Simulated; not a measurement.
# CdS (F-43m): V_Cd, q = −2

One charge state (−2) of a vacancy in CdS (F-43m), run in a cell of 24 host atoms with 1 Cd taken out.

Program: an electronic-structure code. Level of theory: plane-wave PAW DFT, r2SCAN; relaxation and single points of a defect supercell at fixed charge in a uniform background. Results are calculated unless marked as measured.

**1. Starting point**

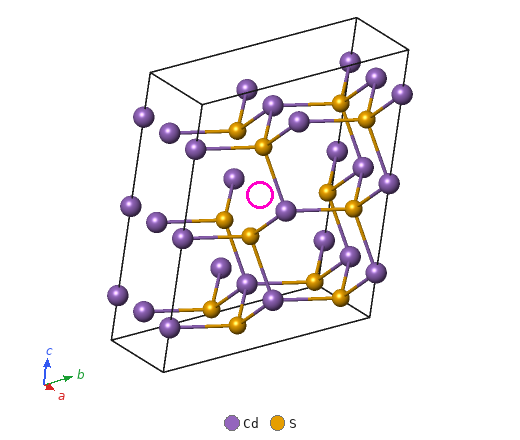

The cell as given, slightly off an axis (cadmium purple, sulfur orange). A ring marks the centre wherever it is empty. Bonds to atoms that aren't drawn are left out. Some periodic images of atoms are drawn too.

The cell holds 23 atoms: 11 Cd and 12 S. Cell: a = 8.314 Å, b = 8.314 Å, c = 12.471 Å, α = 60.0°, β = 60.0°, γ = 60.0°. It derives from CdS (space group F-43m). Nearest the centre at fractional (0.500, 0.500, 0.667): S6 at 2.55 Å, S10 at 2.55 Å, S16 at 2.55 Å, S4 at 2.55 Å, Cd5 at 4.16 Å, Cd13 at 4.16 Å, Cd7 at 4.16 Å, Cd17 at 4.16 Å. The cell carries charge −2.

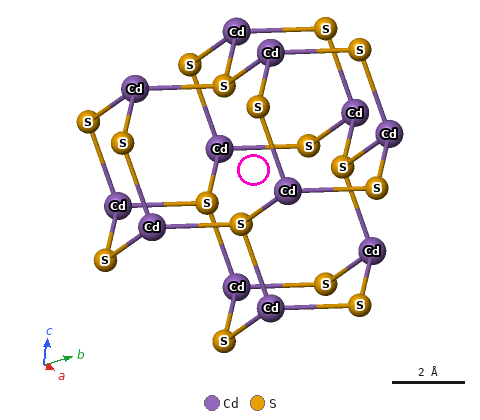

The atoms within 5 Å of the centre. A ring marks the centre wherever it is empty.

Structure file:

```xyz
23
Lattice="0.0000 5.8787 5.8787 5.8787 0.0000 5.8787 8.8180 8.8180 0.0000" Properties=species:S:1:pos:R:3 pbc="T T T"
Cd    0.0000    0.0000    0.0000
S     4.4090    4.4090    4.4090
Cd    2.9393    2.9393    0.0000
S     7.3484    7.3484    4.4090
Cd    5.8787    5.8787    0.0000
S    10.2877   10.2877    4.4090
Cd    2.9393    0.0000    2.9393
S     7.3484    4.4090    7.3484
Cd    5.8787    2.9393    2.9393
S    10.2877    7.3484    7.3484
Cd    8.8180    5.8787    2.9393
S    13.2270   10.2877    7.3484
Cd    0.0000    2.9393    2.9393
S     4.4090    7.3484    7.3484
Cd    2.9393    5.8787    2.9393
S     7.3484   10.2877    7.3484
Cd    5.8787    8.8180    2.9393
S    10.2877   13.2270    7.3484
Cd    2.9393    2.9393    5.8787
S     7.3484    7.3484   10.2877
Cd    5.8787    5.8787    5.8787
S    10.2877   10.2877   10.2877
S    13.2270   13.2270   10.2877
```

Screening for the image-charge correction: ε∞ = 6.49, ε0 = 10.34, computed on the host (DFPT, PBEsol, on the r2SCAN cell), and a cell off the functional's own equilibrium shifts the ionic part.

The cell's shortest repeat is 8.3 Å.

**2. Relaxation, r2SCAN**

Random displacements of about 0.05 Å break the site symmetry at the start, so that the relaxation can reach a distorted minimum if there is one. Forces are taken on a 2×2×2 shifted mesh. The cell holds 2 electrons more than the neutral one, with a uniform background that keeps it neutral on the whole.

File qm2.relax/input.yaml:

```yaml
crystal:
  lattice:
    - [0.0, 2.93934313, 2.93934313]
    - [2.93934313, 0.0, 2.93934313]
    - [2.93934313, 2.93934313, 0.0]
  atoms:
    - { symbol: Cd, position: [0.0, 0.0, 0.0] }
    - { symbol: S, position: [0.75, 0.75, 0.75] }
  supercell: [2, 2, 3]
  defects: [{ vacancy: 22 }]
total_charge: -2
basis:
  ecutwfc: 500
  xc_grid: 2
hamiltonian:
  xc: r2scan
  pseudopotentials: { kind: paw, paw: { folder: soft_1 } }
kpoints:
  mp_grid: { grid: [2, 2, 2], shift: [0.5, 0.5, 0.5] }
scf:
  occupations: { method: fixed }
  max_iter: 100
output:
  forces: true
  charged_corrections: { epsilon: 6.49, static_epsilon: 10.34 }
relax:
  f_tol: 0.02
  max_steps: 80
  random_displacement: { amplitude: 0.05, seed: 6611 }
checkpoint:
  write: "../qm2.relax.run"
  compress: false
  write_wavefunctions: true
  write_every: 100000
```

On the command line:

```bash
dft run input.yaml --threads 4 --pin off --max-ram 7536MiB --backend cpu --events-out ev --progress --plain --runs-dir out
```

Numbers of over 12 decimals in the logs are rounded to 6 here.

What it wrote:

```text
[... repeated set-up lines and file paths are left out, and long positions are rounded to six places ...]
Engine: dft, x86_64-unknown-linux-gnu
Pseudopotentials: kind: paw
Pseudopotential: Cd, paw, valence charge 20, recommended cutoff 500 eV (meta_gga), soft_1/Cd.paw
Pseudopotential: S, paw, valence charge 6, recommended cutoff 500 eV (meta_gga), soft_1/S.paw
Functional definition: r2SCAN
  parameter k0 = 0.174
  parameter k1 = 0.065
  parameter a1 = 4.9479
  exchange = r2scan_x(k0 = k0, k1 = k1, a1 = a1)
  correlation = r2scan_c
Crystal: 23 atoms, lattice volume = 609.484 Å³
Basis set: ecut = 500 eV, 15465 PW (Γ), exchange–correlation on 128×128×192 points (8 copies of the dense FFT grid, shifted against one another)
Bands: 177, of which v1, the nominal top of the filled ones, is band 147 counted from 1 (146 counted from 0)
Symmetry: 1 space group operations
k-points: 4 of 8 (time reversal used)
Non-local potential: Cd, projectors of the file, l = 0: 3, l = 1: 2, l = 2: 2, l = 3: 1
Non-local potential: S, projectors of the file, l = 0: 2, l = 1: 2, l = 2: 1
PAW form: soft (Blöchl's): semilocal exchange-correlation on the pseudo side does not see the compensation charge
PAW frozen core: Cd, regenerated for the run's functional (the file was generated under x = pbe(κ = 0.804, μ = 0.219515), c = pbe(β = 0.066725))
PAW frozen core: S, regenerated for the run's functional (the file was generated under x = pbe(κ = 0.804, μ = 0.219515), c = pbe(β = 0.066725))
PAW one-centre angular grid: Cd, 590 points (default); XC on 160 Gauss nodes
PAW one-centre angular grid: S, 302 points (default); XC on 160 Gauss nodes
Initial density: superposition of atomic densities (chi_scale 0.1, normalization cell, long waves kept (reshape's long-wave potential 0.19 eV rms))
Initial wavefunctions: pseudopotential atomic-orbital guess
Functional: x = r2scan, c = r2scan; τ floored in thin density (d = 2e-4 eV/Å³)
iter 1 solved again at ethr=2.36e-3 eV; its pass at ethr=3.10e-3 eV (dr2=6.94e0 eV) is discarded
SCF iter   1: F=—  HF=-101823.848299 eV  |F-HF|=—  |Δ(HF+E_count)|=         —  Δρ=2.85e-2  dr2=6.97e0  dr2_τ=3.87e-1  ethr=2.36e-3  ⟨swp⟩=1.0  Hψ=2841  notcnv=0  defer=97
preconditioner: auto → Resta (q_TF=auto, 2.416 Å⁻¹)  ε∞=4.4  [insulator: Δε(μ)=2.411 eV  Ē_g=11.682 eV  n_scr=148 (ndim 8)  ℏωp=21.6 eV  f_vac=0.096  ε∞_Penn≈4.4]
SCF iter   2: F=—  HF=-101823.173167 eV  |F-HF|=—  |Δ(HF+E_count)|=   6.75e-1  Δρ=1.58e-2  dr2=1.83e0  dr2_τ=4.29e-2  ethr=2.36e-3  ⟨swp⟩=2.2  Hψ=816  notcnv=0  defer=107
SCF iter   3: F=—  HF=-101823.142551 eV  |F-HF|=—  |Δ(HF+E_count)|=   3.06e-2  Δρ=3.90e-3  dr2=1.25e-1  dr2_τ=1.08e-2  ethr=6.24e-4  ⟨swp⟩=2.8  Hψ=1126  notcnv=0  defer=112
SCF iter   4: F=—  HF=-101823.155638 eV  |F-HF|=—  |Δ(HF+E_count)|=   1.31e-2  Δρ=1.32e-3  dr2=1.58e-2  dr2_τ=6.23e-4  ethr=4.24e-5  ⟨swp⟩=2.8  Hψ=1010  notcnv=0  defer=112
SCF iter   5: F=—  HF=-101823.156409 eV  |F-HF|=—  |Δ(HF+E_count)|=   7.71e-4  Δρ=4.81e-4  dr2=2.03e-3  dr2_τ=5.56e-5  ethr=5.37e-6  ⟨swp⟩=2.8  Hψ=1046  notcnv=0  defer=112
SCF iter   6: F=—  HF=-101823.156924 eV  |F-HF|=—  |Δ(HF+E_count)|=   5.15e-4  Δρ=1.13e-4  dr2=1.38e-4  dr2_τ=7.53e-6  ethr=6.89e-7  ⟨swp⟩=2.0  Hψ=1118  notcnv=0  defer=112
SCF iter   7: F=—  HF=-101823.156987 eV  |F-HF|=—  |Δ(HF+E_count)|=   6.25e-5  Δρ=3.24e-5  dr2=1.10e-5  dr2_τ=1.19e-6  ethr=4.70e-8  ⟨swp⟩=2.0  Hψ=997  notcnv=0  defer=112
SCF iter   8: F=-101823.156990 eV  HF=-101823.156989 eV  |F-HF|=2.64e-7  |Δ(HF+E_count)|=   2.91e-6  Δρ=1.14e-5  dr2=1.15e-6  dr2_τ=6.35e-8  ethr=3.40e-9  ⟨swp⟩=5.0  Hψ=2338  notcnv=0
SCF 1 converged in 8 iterations: F = -101823.156990 eV  dr2 = 1.15e-6
  greatest PAW one-centre occupation: 1.002 electrons in one spin orbital (limit 2), on the Cd atom at site 20 (counted from 0), in its partial waves of l = 0
relax step   1: F+E_penalty+E_count = -101823.15698968 eV  Δ(F+E_penalty+E_count) = +0.000e0 eV  max|allowed force component| = 1.155e0 eV/Å  Δτ_max = 0.0000 Å  (8 SCF iters, dr2 threshold 1.00e-5 eV, accepted)
[... the SCF cycles and remarks between the steps are left out from here to the last step ...]
relax step   2: F+E_penalty+E_count = -101823.92968414 eV  Δ(F+E_penalty+E_count) = -7.727e-1 eV  max|allowed force component| = 2.133e-1 eV/Å  Δτ_max = 0.1946 Å  (7 SCF iters, dr2 threshold 8.34e-5 eV, accepted)
relax step   3: F+E_penalty+E_count = -101823.95630051 eV  Δ(F+E_penalty+E_count) = -2.662e-2 eV  max|allowed force component| = 5.627e-2 eV/Å  Δτ_max = 0.0322 Å  (6 SCF iters, dr2 threshold 2.84e-6 eV, accepted)
SCF iter   1: F=—  HF=-101823.794277 eV  |F-HF|=—  |Δ(HF+E_count)|=         —  Δρ=1.47e-3  dr2=4.38e-3  dr2_τ=2.82e-1  ethr=1.37e-5  ⟨swp⟩=6.0  Hψ=1827  notcnv=0  defer=112
SCF iter   2: F=—  HF=-101823.959284 eV  |F-HF|=—  |Δ(HF+E_count)|=   1.65e-1  Δρ=6.34e-4  dr2=1.44e-3  dr2_τ=1.66e-4  ethr=1.49e-6  ⟨swp⟩=3.2  Hψ=1533  notcnv=0  defer=112
SCF iter   3: F=—  HF=-101823.959457 eV  |F-HF|=—  |Δ(HF+E_count)|=   1.74e-4  Δρ=4.08e-4  dr2=6.30e-4  dr2_τ=4.38e-5  ethr=4.88e-7  ⟨swp⟩=1.0  Hψ=612  notcnv=0  defer=112
SCF iter   4: F=—  HF=-101823.959676 eV  |F-HF|=—  |Δ(HF+E_count)|=   2.19e-4  Δρ=5.10e-5  dr2=1.44e-5  dr2_τ=6.99e-7  ethr=2.14e-7  ⟨swp⟩=2.0  Hψ=1188  notcnv=0  defer=100
SCF iter   5: F=—  HF=-101823.959672 eV  |F-HF|=—  |Δ(HF+E_count)|=   4.60e-6  Δρ=1.88e-5  dr2=2.48e-6  dr2_τ=2.25e-7  ethr=4.90e-9  ⟨swp⟩=2.0  Hψ=1156  notcnv=0  defer=96
SCF iter   6: F=—  HF=-101823.959672 eV  |F-HF|=—  |Δ(HF+E_count)|=   2.41e-8  Δρ=5.90e-6  dr2=2.53e-7  dr2_τ=1.66e-8  ethr=8.42e-10  ⟨swp⟩=2.0  Hψ=1156  notcnv=0  defer=96
SCF iter   7: F=-101823.959672 eV  HF=-101823.959672 eV  |F-HF|=1.11e-8  |Δ(HF+E_count)|=   1.09e-7  Δρ=2.43e-6  dr2=3.61e-8  dr2_τ=3.14e-9  ethr=3.40e-11  ⟨swp⟩=5.0  Hψ=2371  notcnv=0
SCF 4 converged in 7 iterations: F = -101823.959672 eV  dr2 = 3.61e-8
relax step   4: F+E_penalty+E_count = -101823.95967190 eV  Δ(F+E_penalty+E_count) = -3.371e-3 eV  max|allowed force component| = 1.450e-2 eV/Å  Δτ_max = 0.0242 Å  (7 SCF iters, accepted)
NSCF: frozen V_eff on 4 k-points
the band table was solved once a step of the walk had ended and its energy, with any forces and stress, was formed, with the checks that follow a solve (3320 applications of the Hamiltonian). They found nothing against the state; [...]
iter 1 solved again at ethr=1.22e-11 eV; its pass at ethr=3.10e-3 eV (dr2=3.60e-8 eV) is discarded
SCF iter   1: F=—  HF=-101823.959672 eV  |F-HF|=—  |Δ(HF+E_count)|=         —  Δρ=2.43e-6  dr2=3.61e-8  dr2_τ=3.14e-9  ethr=1.22e-11  ⟨swp⟩=1.0  Hψ=1972  notcnv=0
SCF iter   2: F=-101823.959672 eV  HF=-101823.959672 eV  |F-HF|=3.87e-9  |Δ(HF+E_count)|=   2.04e-9  Δρ=9.86e-7  dr2=8.80e-9  dr2_τ=2.53e-10  ethr=1.22e-11  ⟨swp⟩=3.0  Hψ=1874  notcnv=0
SCF 5 converged in 2 iterations: F = -101823.959672 eV  dr2 = 8.80e-9
NSCF: frozen V_eff on 4 k-points
the band table was solved once a step of the walk had ended and its energy, with any forces and stress, was formed, with the checks that follow a solve (2425 applications of the Hamiltonian). They found nothing against the state; [...]
SCF converged after 2 iterations
Free energy (F): -101823.959672 eV
Harris-Foulkes:  -101823.959672 eV  (|F-HF|=3.87e-9)
Internal energy: -101823.959672 eV  (E = F + TS)
E sigma→0 (E₀):  -101823.959672 eV
Fermi energy:    5.820304 eV
--- Per-component energies (eV) ---
  E_band       = -6140.997288
  E_kinetic    = 6122.602127
  E_local      = -47109.008277  (includes V_loc(G=0)·N_el)
  E_nonlocal   = 1751.413697
  E_hartree    = 21422.311901
  E_xc         = -2653.894331
  E_vxc        = -3469.156890  (∫ρ·V_xc dr)
  E_paw        = -52746.951573  (= ΣΔE_a)
  E_vpaw       = -6497.419220  (= ΣTr[D̂ρ^β])
  E_aug_tail   = 0.000153  (compensation charges beyond the density's cutoff)
  E_vtau       = 215.950048  (kinetic-family band-sum trace: ∫τ·v_τ [+ j·A + Jᵃ·Aᵃ] dr)
  E_ewald      = -28602.903756
  E_core_change = -7.529613  (= ΣΔE_core)
  E_smearing   = -0.000000  (= −TS)
  E_closure    = 0.000000  (closes the sum)
  E_deformation_potential = -23.646071  (in the stress; not in F)
  Σ components = -101823.959672   (vs F -101823.959672, Δ=0.00e0)
--- Forces (eV/Å), atoms counted from 1 ---
  atom   1  Cd    -0.00453598     0.00582646    -0.00492754
  atom   2  S      0.00502750     0.00683574     0.00153968
  atom   3  Cd    -0.00468372    -0.00647435    -0.00293746
  atom   4  S     -0.00034360     0.00378141     0.00244386
  atom   5  Cd    -0.00403944     0.00138701    -0.00264102
  atom   6  S      0.00275061     0.00106090     0.00157927
  atom   7  Cd    -0.00213829    -0.00116004     0.00229323
  atom   8  S      0.00292416     0.00147245     0.00187262
  atom   9  Cd    -0.00331546    -0.00592778    -0.00191419
  atom  10  S      0.00135925    -0.00107698     0.00682510
  atom  11  Cd     0.00126706     0.00206119    -0.01449679
  atom  12  S     -0.00163884    -0.00494099     0.00757115
  atom  13  Cd     0.00172116     0.00427478    -0.00687321
  atom  14  S      0.00227470     0.00512806     0.00141854
  atom  15  Cd    -0.00017495    -0.00309837    -0.00381078
  atom  16  S      0.00561633     0.00418353     0.00725768
  atom  17  Cd    -0.00036571     0.00439376    -0.01106550
  atom  18  S     -0.00229675    -0.00558864     0.00355825
  atom  19  Cd     0.00279557    -0.00305765     0.00075188
  atom  20  S      0.00225541     0.00136464    -0.00048067
  atom  21  Cd    -0.00806690    -0.00846091     0.00212221
  atom  22  S      0.00062271    -0.00022744     0.00726445
  atom  23  S      0.00280486    -0.00149453     0.00315041
  max |Σ_I F_I| component: 5.01e-4 eV/Å
--- Charged-cell corrections in eV (Makov–Payne, q = -2.000 e, ε = 10.340) ---
  F (periodic)     = -101823.959672  (uncorrected; the corrections below are reported, never added to it)
  E_corr1          = +0.915605  (monopole, q²α_M/2εL)
  F Makov-Payne    = -101823.044067  (F + E_corr1; no measured alignment; for a localised charge, not one spread in a band: unchecked)
  no potential alignment in this run, which stands beside a crystal: run the host's input off dft write-host-input, and read the two finished runs by dft place-levels (neither reads a slab, a wire or a sheet, whose cell leaves a vacuum)
--- Band table (eV) ---
  k-point 0: bands = ["-98.7084", "-98.6945", "-98.5542", "-98.5532", [... 169 left out ...] "13.0875", "13.2069", "13.3071", "13.3294"]
  k-point 1: bands = ["-98.7084", "-98.6945", "-98.5543", "-98.5532", [... 169 left out ...] "13.1150", "13.1598", "13.2726", "13.3184"]
  [... further k-points left out ...]
--- Relaxed structure (4 steps of the walk, 4 accepted, 0 SCFs on fresh bases) ---
  F+E_penalty+E_count = -101823.95967190 eV   max|allowed force component| = 1.450e-2 eV/Å
  atoms:
    - { symbol: Cd, position: [0.000997, 0.001839, -0.002939] }
    - { symbol: S, position: [0.376923, 0.376861, 0.248377] }
    - { symbol: Cd, position: [-0.000870, -0.000885, 0.336818] }
    - { symbol: S, position: [0.380021, 0.381152, 0.589853] }
    - { symbol: Cd, position: [0.012315, 0.012950, 0.656001] }
    - { symbol: S, position: [0.378459, 0.378847, 0.908614] }
    - { symbol: Cd, position: [0.012002, 0.496530, -0.003582] }
    - { symbol: S, position: [0.376969, 0.874026, 0.249648] }
    - { symbol: Cd, position: [-0.002926, 0.492356, 0.344892] }
    - { symbol: S, position: [0.379921, 0.857820, 0.588272] }
    - { symbol: Cd, position: [0.012867, 0.491131, 0.655723] }
    - { symbol: S, position: [0.377090, 0.875266, 0.914764] }
    - { symbol: Cd, position: [0.496515, 0.012484, -0.004198] }
    - { symbol: S, position: [0.873591, 0.377047, 0.249940] }
    - { symbol: Cd, position: [0.492516, -0.003202, 0.344880] }
    - { symbol: S, position: [0.857208, 0.380485, 0.588189] }
    - { symbol: Cd, position: [0.489780, 0.013985, 0.655914] }
    - { symbol: S, position: [0.875275, 0.377647, 0.914642] }
    - { symbol: Cd, position: [0.496765, 0.496563, -0.004656] }
    - { symbol: S, position: [0.875282, 0.875249, 0.249306] }
    - { symbol: Cd, position: [0.492545, 0.493017, 0.346788] }
    - { symbol: S, position: [0.873223, 0.874259, 0.585887] }
    - { symbol: S, position: [0.875213, 0.875311, 0.914789] }
```

Wall time 70 s (4 threads of AMD EPYC 9B14 (Zen 4), shared host); peak memory 3.2 GiB.

Relaxation path:

```
step  energy less that of the first step (eV)  largest force component (eV/Å)
   1                                   0.0000                          1.1552
   2                                  -0.7727                          0.2133
   3                                  -0.7993                          0.0563
   4                                  -0.8027                          0.0145
```

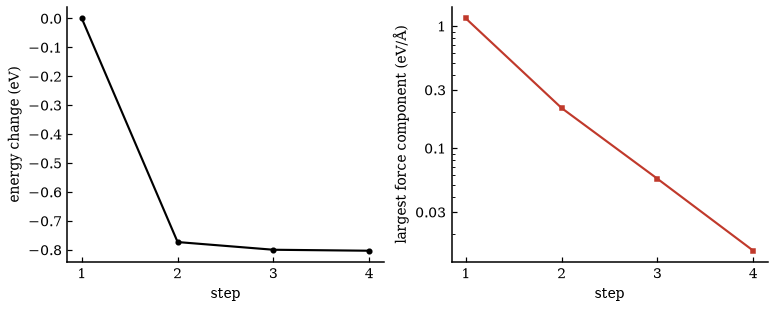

Energy and largest force along the relaxation.

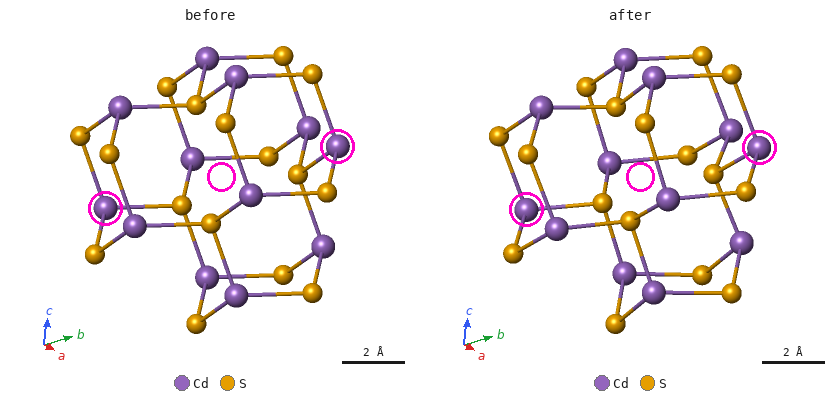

Before and after: the atoms that start within 5 Å of the centre. Cd17, which moves most, is ringed if it is among them. A ring with no atom in it marks the empty centre.

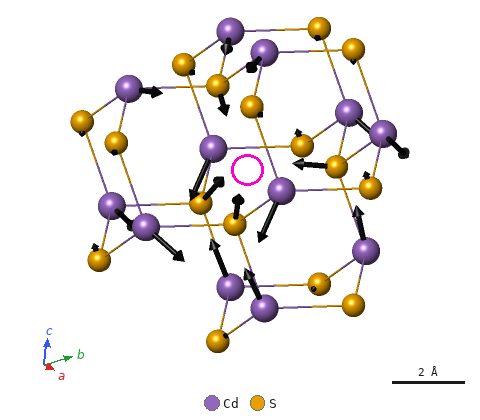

Displacements in the relaxation from the typed sites near the centre, exaggerated, the mean shift taken out; the longest in the cell stands for 0.15 Å. A ring marks the centre wherever it is empty.

The atoms that moved most (Å, from the sites as typed, ahead of the random displacement, the mean shift of all atoms taken out):

```
atom      dx      dy      dz  length
Cd17  -0.013  -0.153   0.019   0.155
Cd11  -0.149  -0.019   0.020   0.152
 Cd5  -0.019  -0.020   0.145   0.148
  S4   0.093   0.089   0.063   0.143
Cd21   0.077   0.076  -0.088   0.140
 Cd9   0.056   0.086  -0.065   0.122
 S16   0.074  -0.060  -0.076   0.122
Cd15   0.082   0.059  -0.066   0.121
```

The relaxed structure:

```xyz
23
Lattice="0.0000 5.8787 5.8787 5.8787 0.0000 5.8787 8.8180 8.8180 0.0000" Properties=species:S:1:pos:R:3 pbc="T T T"
Cd   -0.0151   -0.0201    0.0167
S     4.4056    4.4060    4.4313
Cd    2.9649    2.9650   -0.0103
S     7.4420    7.4354    4.4747
Cd    5.8608    5.8570    0.1485
S    10.2393   10.2370    4.4520
Cd    2.8874    0.0390    2.9895
S     7.3395    4.4175    7.3542
Cd    5.9357    3.0241    2.8772
S    10.2303    7.4208    7.2763
Cd    8.6694    5.8578    2.9628
S    13.2118   10.2832    7.3622
Cd    0.0364    2.8818    2.9922
S     4.4205    7.3395    7.3521
Cd    3.0223    5.9365    2.8765
S     7.4234   10.2259    7.2760
Cd    5.8661    8.6631    2.9615
S    10.2854   13.2108    7.3655
Cd    2.8781    2.8793    5.8395
S     7.3437    7.3439   10.2908
Cd    5.9563    5.9535    5.7938
S    10.3059   10.2998   10.2729
S    13.2123   13.2117   10.2908
```

The largest force component ends at 0.0145 eV/Å, within the tolerance of 0.02 eV/Å. The energy fell by 0.80 eV, counted from the randomly displaced start.

The atoms nearest to the centre after the run:

```
atom  distance (Å)
  S4         2.403
 S16         2.425
 S10         2.429
  S6         2.464
Cd21         4.050
Cd19         4.071
Cd15         4.072
 Cd9         4.074
Cd13         4.079
 Cd7         4.085
```

[end of part 1 of 2]

[Logs are printed without paths, hosts, clocks, repeated set-up lines and the standing remarks that a program may print on its own settings, such as how far it seeks lower states.]

[Hosts, paths, dates, database ids (printed as entryN), source tags and the programs' standing remarks are cut or masked in the printed files.]

[A defect's name tells the site on which it was built; relaxed atoms can leave that site.]

[For some hosts the program warned that the k-mesh of the response run may be too coarse for force constants and the static dielectric constant; such warnings are not shown here.]
